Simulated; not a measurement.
The system is GdCo2Ge2, space group I4/mmm.

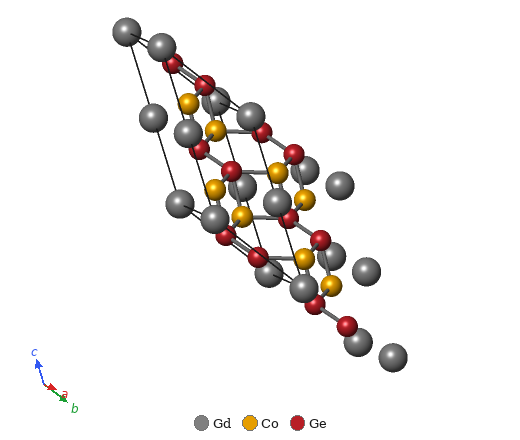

The structure (gadolinium grey, cobalt orange, germanium red). 1×2×1 cells are drawn. Some periodic images of atoms are drawn too.

```xyz
10
Lattice="-1.9950 1.9950 5.0500 1.9950 -1.9950 5.0500 3.9900 3.9900 -10.1000" Properties=species:S:1:pos:R:3 pbc="T T T"
Gd    0.0000    0.0000    0.0000
Gd    1.9950    1.9950   -5.0500
Co    1.9950    0.0000    2.5250
Co    3.9900    1.9950   -2.5250
Co    0.0000    1.9950    2.5250
Co    1.9950    3.9900   -2.5250
Ge    0.0000    0.0000    3.7375
Ge    1.9950    1.9950   -1.3125
Ge    0.0000    0.0000    6.3625
Ge    1.9950    1.9950    1.3125
```

Method: PBEsol with U = 6 eV on Gd f; plane-wave spin-polarised DFT, collinear, default PAW files, self-consistent single point. Settings: cutoff 420 eV, 14×14×7 k-mesh, Fermi-Dirac occupations, smearing width 0.1 eV, search for lower states off, initial order antiferro q=(0,0,1/2) +-+--+, supercell matrix ([1, 0, 0], [0, 1, 0], [0, 0, 2]), start orbitals atoms, PAW set soft 2, starting moments 7 -7 2 -2 -2 2 0 0 0 0 μB. Functional: PBEsol with U = 6 eV on Gd f. The cell is a database entry; whether it is the phase that this substance takes at low temperature was not checked, so the results belong to this structure alone. The program's own search for lower states was off in the run that this rests on. The 4f shell is half filled, so it carries no orbital moment to first order.

Question: Predict the site moment.

By Hund's rule a half-filled 4f shell holds seven parallel spins, so Gd carries about 7 μB. Opposed moments of equal size cancel, so the cell has no net moment. Symmetry leaves 3 kinds of site among the 10 atoms, and equivalent atoms carry values of equal size. Of the site moment by atom, the largest in size is 7.10 μB, on Gd1.

Site moment by atom:

```csv
atom,site moment (μB)
Gd1,7.10
Gd2,-7.10
Co3,0.00
Co4,0.00
Co5,0.00
Co6,0.00
Ge7,0.00
Ge8,0.00
Ge9,0.00
Ge10,0.00
```

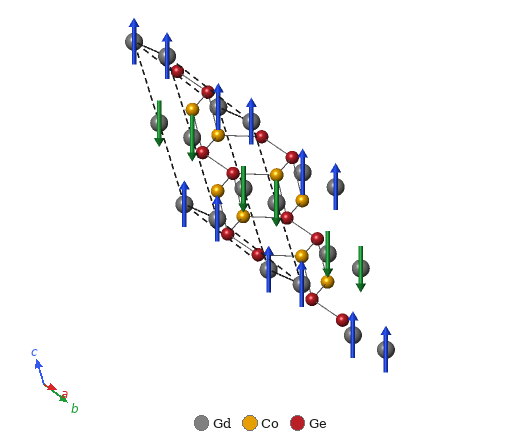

Site moment as arrows, the longest 7.10 μB. Up and down stand for the sign. Arrows give size and sign along the axis of quantisation, drawn up and down the page. The two directions have two colours. 1×2×1 cells are drawn.

Measured cost: 4.5 min on 4 threads of Arm Neoverse V2, shared host (SCF, PBEsol+U, spin-polarised, GdCo2Ge2, 10 atoms, k-mesh 14×14×7, cutoff 420 eV).

[Logs and program files are shortened in this print: banners, set-up blocks, solver, clock and traceback lines can be left out without a mark of their own.]

[Logs are printed without paths, hosts, clocks, repeated set-up lines and the standing remarks that a program may print on its own settings, such as how far it seeks lower states.]

[Hosts, paths, dates, database ids (printed as entryN), source tags and the programs' standing remarks are cut or masked in the printed files.]

[Where a cell is said to come from a database of computed structures, the database is the Materials Project.]
